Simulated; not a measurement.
Single-point calculation of C3H4B (charge +1)

- system: C3H4B, charge +1
- method: RKS wB97M-V/def2-TZVPP

The geometry comes from this level: PBE0-D4/def2-TZVP.

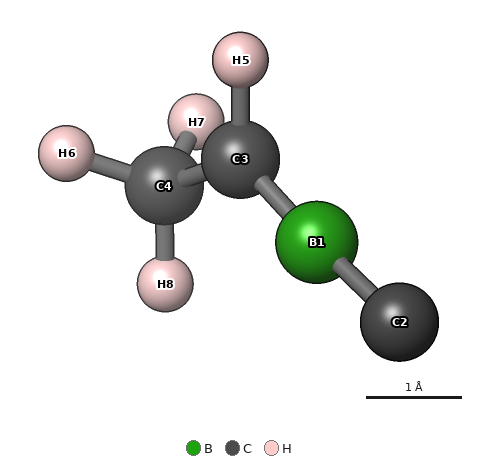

Figure 1. The structure (ball-and-stick view, seen at a tilt; atoms are numbered from 1 in the order of the input).

Input file:
```yaml
crystal:
  periodic: [false, false, false]
  atoms:
    - {symbol: B, position_ang: [0.643063, -1.096221, 0.986533]}
    - {symbol: C, position_ang: [0.882933, -2.198534, 1.994734]}
    - {symbol: C, position_ang: [0.515532, -0.044769, 0.021000]}
    - {symbol: C, position_ang: [-0.674994, 0.596940, -0.524522]}
    - {symbol: H, position_ang: [1.477431, 0.327367, -0.360216]}
    - {symbol: H, position_ang: [-0.587915, 1.682715, -0.354221]}
    - {symbol: H, position_ang: [-0.637731, 0.511893, -1.623093]}
    - {symbol: H, position_ang: [-1.618328, 0.220610, -0.140204]}
basis:
  gaussian: {orbitals: def2-TZVPP}
total_charge: 1
hamiltonian: {xc: {name: wB97M-V}}
```

Hardware: 2 threads of Arm Neoverse V1, 23 GiB of memory available, shared host.

Run as:
```bash
dft run in.yaml --threads 2 --pin off --events-out ev --progress --plain --max-ram 4352MiB
```

What the program printed:
```
Functional definition: wB97M-V
  name "wB97M-V"
  cite "Mardirossian & Head-Gordon, J. Chem. Phys. 144, 214110 (2016) doi:10.1063/1.4952647"
  cite "Becke, J. Chem. Phys. 107, 8554 (1997) doi:10.1063/1.475007"
  cite "Vydrov & Van Voorhis, J. Chem. Phys. 133, 244103 (2010) doi:10.1063/1.3521275"
  # Of w^i u^j: cxij and so on, Table III.
  parameter omega = 0.3/bohr
  parameter cx = 0.15
  parameter cx01 = 1.007
  parameter cx10 = 0.259
  parameter css00 = 0.443
  parameter css04 = -1.437
  parameter css10 = -4.535
  parameter css20 = -3.390
  parameter css43 = 4.278
  parameter cos00 = 1.000
  parameter cos10 = 1.358
  parameter cos20 = 2.924
  parameter cos21 = -8.812
  parameter cos60 = -1.390
  parameter cos61 = 9.142
  parameter b = 6.0
  parameter c = 0.01
  gx(w, u) = 1 - cx + cx01*u + cx10*w
  gss(w, u) = css00 + css04*u^4 + css10*w + css20*w^2 + css43*w^4*u^3
  gos(w, u) = cos00 + cos10*w + (cos20 + cos21*u)*w^2 + (cos60 + cos61*u)*w^6
  exchange = spin_sum(e_x_unif_sr(omega)*gx(b97_w, b97_u_x)) + cx*exact_x_sr(omega) + exact_x_lr(omega)
  correlation = spin_sum(e_c_pw_mod_same_spin*gss(b97_w, b97_u_same))
      + integral(e_c_pw_mod_opposite_spin*gos(b97_w_opposite, b97_u_opposite)) + vv10(b, c)
945 factors; their error is unknown
247 factors; integrals over basis functions are off by at most 1.3e-5 eV
mean field evaluation 1: about -3820.2454 eV, gradient 7.5e1 eV
mean field evaluation 2: about -3723.3079 eV, gradient 1.7e2 eV
mean field evaluation 4: about -3836.0112 eV, gradient 7.0e0 eV
mean field evaluation 8: about -3836.2399 eV, gradient 1.5e-1 eV
mean field evaluation 16: about -3836.2273 eV, gradient 1.6e-3 eV
mean field evaluation 32: about -3835.9296 eV, gradient 8.6e0 eV
mean field -3836.22731986 eV, -140.9787537166 hartree, gradient 8.6e-5 eV, S^2 0.000000; 2 other end points of the search recorded, 0 dependent functions left out
reference -3836.22736743 eV, -140.9787554648 hartree; 13, 13 occupied and 167, 167 virtual orbitals, 945 factors
Total energy: -3836.22736743 eV, -140.9787554648 hartree
```

Results in brief:

```json
{"quantity": "outcome", "value": "converged"}
{"quantity": "total energy", "value": "−3836.2274 eV"}
{"quantity": "SCF solution under orbital rotations", "value": "stable"}
{"quantity": "wall time", "value": "18 s (CPU time 35 s)"}
{"quantity": "peak memory", "value": "0.49 GiB"}
```
